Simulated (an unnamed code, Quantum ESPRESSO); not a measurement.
# BN (F-43m): phonons by linear response

Wanted: phonon bands, density of states and zone-centre response of BN (F-43m).

Method: DFT PBE, scalar-relativistic, plane waves, GBRV ultrasoft pseudopotentials, in Quantum ESPRESSO 7.5.

Experimental background.

For BN, zinc blende (micron-sized single crystals selected from powder, 295 K), “Equation of state of cubic boron nitride at high pressures and temperatures” (2007, arxiv:cond-mat/0702656) gives, by single-crystal x-ray diffraction: lattice constant a (a at ambient conditions) 3.6152 ± 0.0002 Å.

“Strong Confinment of optical fields using localised surface phonon polaritons in cubic Boron Nitride” (2018, arxiv:1812.11146) reports for BN, zinc blende (cubic), by Raman scattering, 488 nm excitation (commercial high-pressure high-temperature grown grain, about 200 um): Raman mode (TO phonon at Gamma) 1056 cm⁻¹.

**1. Starting point**

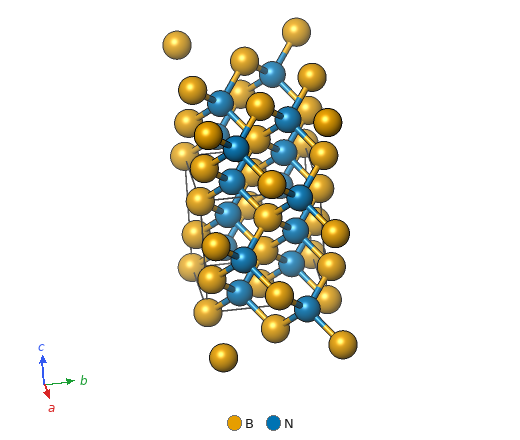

The cell as given, slightly off an axis (boron orange, nitrogen blue). 2×1×2 cells are drawn. This picture shows the conventional cell, with its axes. Bonds to atoms that aren't drawn are left out. Some periodic images of atoms are drawn too.

**2. A first look**

A cheap run with smearing and empty bands tells whether the crystal has a gap, which decides between fixed occupations and smearing later on.

Input file probe.in:

```
&control
   calculation = 'scf'
   prefix = 'x'
   outdir = './tmp'
   pseudo_dir = './pseudo'
   tprnfor = .true.
   tstress = .true.
   verbosity = 'high'
/
&system
   ibrav = 2
   celldm(1) = 6.85215071
   nat = 2
   ntyp = 2
   ecutwfc = 45.0
   ecutrho = 270.0
   occupations = 'smearing'
   smearing = 'gaussian'
   degauss = 0.01
/
&electrons
   conv_thr = 1.0d-07
   mixing_beta = 0.7
   electron_maxstep = 100
/
ATOMIC_SPECIES
 B      10.8100  B.upf
 N      14.0070  N.upf
ATOMIC_POSITIONS crystal
 B      0.000000000   0.000000000   0.000000000
 N      0.750000000   0.750000000   0.750000000
K_POINTS automatic
 8 8 8 0 0 0
```

Launch:

```bash
OMP_NUM_THREADS=1 mpirun -n 4 pw.x -nk 4 -in probe.in > probe.out
```

The log of the run:

```text
[banners, grids, parts of the stress and lines that vanish by symmetry left out]
Program PWSCF v.7.5
     bravais-lattice index     =            2
     lattice parameter (alat)  =       6.8522  a.u.
[...]
kinetic-energy cutoff     =      45.0000  Ry
     charge density cutoff     =     270.0000  Ry
     scf convergence threshold =      1.0E-07
[...]
Exchange-correlation= SLA  PW   PBE  PBE
                           (   1   4   3   4   0   0   0)
[...]
24 Sym. Ops. (no inversion) found
[...]
(     0          1          0      )
                  (     0          0          1      )
[...]
(  0.0000000  1.0000000  0.0000000 )
                  (  0.0000000  0.0000000  1.0000000 )
[...]
(     1          0         -1      )
                  (     0          0         -1      )
[...]
(  0.0000000  1.0000000  0.0000000 )
[...]
(    -1          0          1      )
                  (    -1          0          0      )
[...]
(  0.0000000  0.0000000  1.0000000 )
                  (  0.0000000 -1.0000000  0.0000000 )
[...]
number of k points=    29  Gaussian smearing, width (Ry)=  0.0100
[...]
End of self-consistent calculation
[...]
the Fermi energy is    14.9384 ev
!    total energy              =     -26.71029504 Ry
[...]
convergence has been achieved in   6 iterations
[...]
atom    1 type  1   force =     0.00000000    0.00000000    0.00000000
     atom    2 type  2   force =     0.00000000    0.00000000    0.00000000
[...]
Total force =     0.000000     Total SCF correction =     0.000000
[...]
total   stress  (Ry/bohr**3)                   (kbar)     P=       -5.06
[...]
XML data file, charge density, pseudopotentials, collected wavefunctions

   JOB DONE.
```

Elapsed: 1.1 s, on 4 MPI ranks of Arm Neoverse V2, shared host; 4 s of CPU time.

Read from the output:

- volume per atom: 5.959 Å³
- pressure: -0.506 GPa
- gap on the k-mesh: 4.465 eV

A gap of 4.5 eV opens on this mesh, so the crystal is taken as an insulator; the start stands at -0.51 GPa.

**3. Relaxation**

The relaxation runs at a cutoff a fifth above that of the response, since stress converges more slowly with the basis than frequencies do. Forces and stress are brought to rest with tight thresholds.

Input file relax.in:

```
&control
   calculation = 'vc-relax'
   prefix = 'x'
   outdir = './tmp'
   pseudo_dir = './pseudo'
   tprnfor = .true.
   tstress = .true.
   forc_conv_thr = 2.0d-05
   etot_conv_thr = 1.0d-07
   nstep = 40
/
&system
   ibrav = 2
   celldm(1) = 6.85215071
   nat = 2
   ntyp = 2
   ecutwfc = 54
   ecutrho = 324.0
   occupations = 'fixed'
   nbnd = 6
/
&electrons
   conv_thr = 1.0d-11
   mixing_beta = 0.7
   electron_maxstep = 100
/
&ions
/
&cell
   press_conv_thr = 0.2
/
ATOMIC_SPECIES
 B      10.8100  B.upf
 N      14.0070  N.upf
ATOMIC_POSITIONS crystal
 B      0.000000000   0.000000000   0.000000000
 N      0.750000000   0.750000000   0.750000000
K_POINTS automatic
 10 10 10 0 0 0
```

Launch:

```bash
OMP_NUM_THREADS=1 mpirun -n 4 pw.x -nk 4 -in relax.in > relax.out
```

The log of the run:

```text
[banners, grids, parts of the stress and lines that vanish by symmetry left out]
[banner, memory and clock lines left out]
Program PWSCF v.7.5

[...]
kinetic-energy cutoff     =      54.0000  Ry
     charge density cutoff     =     324.0000  Ry
     scf convergence threshold =      1.0E-11
[...]
energy convergence thresh.=      1.0E-07
     force convergence thresh. =      2.0E-05
     press convergence thresh. =      2.0E-01
     Exchange-correlation= SLA  PW   PBE  PBE
                           (   1   4   3   4   0   0   0)
[...]
24 Sym. Ops. (no inversion) found
[...]
number of k points=    47
[...]
End of self-consistent calculation
[...]
highest occupied, lowest unoccupied level (ev):    11.0161   15.4812
!    total energy              =     -26.71068449 Ry
[...]
convergence has been achieved in  11 iterations
[...]
atom    1 type  1   force =     0.00000000    0.00000000    0.00000000
     atom    2 type  2   force =     0.00000000    0.00000000    0.00000000
     Total force =     0.000000     Total SCF correction =     0.000000
[...]
total   stress  (Ry/bohr**3)                   (kbar)     P=       -7.74
[...]
number of bfgs steps    =   0
[...]
CELL_PARAMETERS (alat=  6.85215071)
[...]
ATOMIC_POSITIONS (crystal)
B                0.0000000000        0.0000000000        0.0000000000
N                0.7500000000        0.7500000000        0.7500000000
[...]
New effective cutoffs (rho, wfc):  323.73   54.12
[...]
End of self-consistent calculation
[...]
highest occupied, lowest unoccupied level (ev):    11.0790   15.5485
!    total energy              =     -26.71068540 Ry
[...]
convergence has been achieved in   6 iterations
[...]
atom    1 type  1   force =     0.00000000    0.00000000    0.00000000
     atom    2 type  2   force =     0.00000000   -0.00000000    0.00000000
     Total force =     0.000000     Total SCF correction =     0.000000
[...]
total   stress  (Ry/bohr**3)                   (kbar)     P=        6.93
[...]
number of bfgs steps    =   1
[...]
CELL_PARAMETERS (alat=  6.85215071)
[...]
ATOMIC_POSITIONS (crystal)
B                0.0000000000        0.0000000000       -0.0000000000
N                0.7500000000        0.7500000000        0.7500000000
[...]
New effective cutoffs (rho, wfc):  323.33   54.06
[...]
End of self-consistent calculation
[...]
highest occupied, lowest unoccupied level (ev):    11.0493   15.5167
!    total energy              =     -26.71068891 Ry
[...]
convergence has been achieved in   8 iterations
[...]
atom    1 type  1   force =    -0.00000000    0.00000000   -0.00000000
     atom    2 type  2   force =     0.00000000    0.00000000    0.00000000
     Total force =     0.000000     Total SCF correction =     0.000000
[...]
total   stress  (Ry/bohr**3)                   (kbar)     P=       -0.02
[...]
number of bfgs steps    =   2
[...]
small trust_radius: resetting bfgs history
[...]
CELL_PARAMETERS (alat=  6.85215071)
[...]
ATOMIC_POSITIONS (crystal)
B               -0.0000000000       -0.0000000000        0.0000000000
N                0.7500000000        0.7500000000        0.7500000000
[...]
New effective cutoffs (rho, wfc):  323.33   54.06
[...]
End of self-consistent calculation
[...]
highest occupied, lowest unoccupied level (ev):    11.0494   15.5169
!    total energy              =     -26.71068891 Ry
[...]
convergence has been achieved in   4 iterations
[...]
atom    1 type  1   force =    -0.00000000   -0.00000000   -0.00000000
     atom    2 type  2   force =     0.00000000    0.00000000    0.00000000
     Total force =     0.000000     Total SCF correction =     0.000000
[...]
total   stress  (Ry/bohr**3)                   (kbar)     P=        0.01
[...]
bfgs converged in   4 scf cycles and   3 bfgs steps
[...]
End of BFGS Geometry Optimization
     Final enthalpy           =     -26.7106889142 Ry
     File ./tmp/x.bfgs deleted, as requested
[...]
CELL_PARAMETERS (alat=  6.85215071)
[...]
ATOMIC_POSITIONS (crystal)
B               -0.0000000000       -0.0000000000        0.0000000000
N                0.7500000000        0.7500000000        0.7500000000
[...]
Final scf calculation at the relaxed structure.
[...]
kinetic-energy cutoff     =      54.0000  Ry
     charge density cutoff     =     324.0000  Ry
     scf convergence threshold =      1.0E-13
[...]
press convergence thresh. =      2.0E-01
     Exchange-correlation= SLA  PW   PBE  PBE
                           (   1   4   3   4   0   0   0)
[...]
24 Sym. Ops. (no inversion) found
[...]
number of k points=    47
[...]
c_bands:  1 eigenvalues not converged
[...]
End of self-consistent calculation
[...]
highest occupied, lowest unoccupied level (ev):    11.0494   15.5169
!    total energy              =     -26.71068471 Ry
[...]
convergence has been achieved in  14 iterations
[...]
atom    1 type  1   force =     0.00000000   -0.00000000   -0.00000000
     atom    2 type  2   force =     0.00000000    0.00000000   -0.00000000
     Total force =     0.000000     Total SCF correction =     0.000000
[...]
total   stress  (Ry/bohr**3)                   (kbar)     P=        0.01
[...]
XML data file, charge density, pseudopotentials, collected wavefunctions
```

Wall time 3.9 s (4 MPI ranks).

Little changed from the start: no atom moved by 0.005 Å and no cell edge by 0.1 %.

The last row of the table of steps is pw.x's closing run on a basis chosen anew for the final cell, so its energy can jump.

Numbers from this step:

| Item | Value |
| --- | --- |
| volume per atom | 5.947 Å³ |
| pressure | 0.001 GPa |
| gap on the k-mesh | 4.467 eV |

The volume changes by -0.2 % from the cell with which this run began.

**4. Ground state**

The response is built on this ground state, so it is converged far tighter than an energy would need. With a gap, occupations are fixed, which also allows the response to an electric field.

Input file scf.in:

```
&control
   calculation = 'scf'
   prefix = 'x'
   outdir = './tmp'
   pseudo_dir = './pseudo'
   tprnfor = .true.
   tstress = .true.
/
&system
   ibrav = 2
   celldm(1) = 6.84736768
   nat = 2
   ntyp = 2
   ecutwfc = 45.0
   ecutrho = 270.0
   occupations = 'fixed'
   nbnd = 6
/
&electrons
   conv_thr = 1.0d-12
   mixing_beta = 0.7
   electron_maxstep = 100
/
ATOMIC_SPECIES
 B      10.8100  B.upf
 N      14.0070  N.upf
ATOMIC_POSITIONS crystal
 B      0.000000000   0.000000000   0.000000000
 N      0.750000000   0.750000000   0.750000000
K_POINTS automatic
 12 12 12 0 0 0
```

Launch:

```bash
OMP_NUM_THREADS=1 mpirun -n 4 pw.x -nk 4 -in scf.in > scf.out
```

The log of the run:

```text
[banners, grids, parts of the stress and lines that vanish by symmetry left out]
[banner, memory and clock lines left out]
Program PWSCF v.7.5

[...]
kinetic-energy cutoff     =      45.0000  Ry
     charge density cutoff     =     270.0000  Ry
     scf convergence threshold =      1.0E-12
[...]
Exchange-correlation= SLA  PW   PBE  PBE
                           (   1   4   3   4   0   0   0)
[...]
24 Sym. Ops. (no inversion) found
[...]
number of k points=    72
[...]
End of self-consistent calculation
[...]
highest occupied, lowest unoccupied level (ev):    11.0503   15.5175
!    total energy              =     -26.71031310 Ry
[...]
convergence has been achieved in  15 iterations
[...]
atom    1 type  1   force =     0.00000000    0.00000000    0.00000000
     atom    2 type  2   force =    -0.00000000    0.00000000   -0.00000000
     Total force =     0.000000     Total SCF correction =     0.000000
[...]
total   stress  (Ry/bohr**3)                   (kbar)     P=        2.72
[...]
XML data file, charge density, pseudopotentials, collected wavefunctions
```

Wall time 1.9 s (4 MPI ranks).

Read from the output:

```
pressure : 0.272 GPa
```

The cell stands at 0.27 GPa, close enough for stiff modes, while soft ones can move.

[end of part 1 of 4]

[Host names and launcher messages were left out of these logs when they were recorded.]

[Logs are printed without paths, hosts, clocks, repeated set-up lines and the standing remarks that a program may print on its own settings, such as how far it seeks lower states.]

[Hosts, paths, dates, database ids (printed as entryN), source tags and the programs' standing remarks are cut or masked in the printed files.]
